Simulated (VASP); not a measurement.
# YPt: electron bands, by element

YPt in the orthorhombic space group Pnma; a = 7.046 Å, b = 4.514 Å and c = 5.552 Å. A PBEsol calculation by VASP (5 × 7 × 6 k-points). The size of the dots shows how much of each state lies on each element, as shares of the weight projected on atoms.

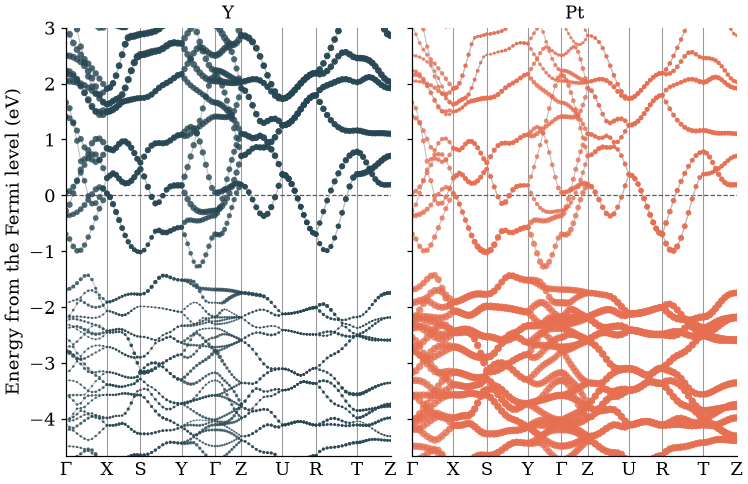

Within 0.3 eV of the Fermi level the states on these lines have 58 % of their weight on Y and 42 % on Pt. No spin–orbit coupling is included, which for Pt changes the bands noticeably. The run says nothing on whether this crystal structure is the stable one.

The run (VASP, SCF and bands, PBEsol, YPt, 8 atoms, k-mesh 5×7×6, cutoff 400 eV) took 85 s on 8 MPI ranks of Intel Xeon 6975P-C (Granite Rapids), shared host.
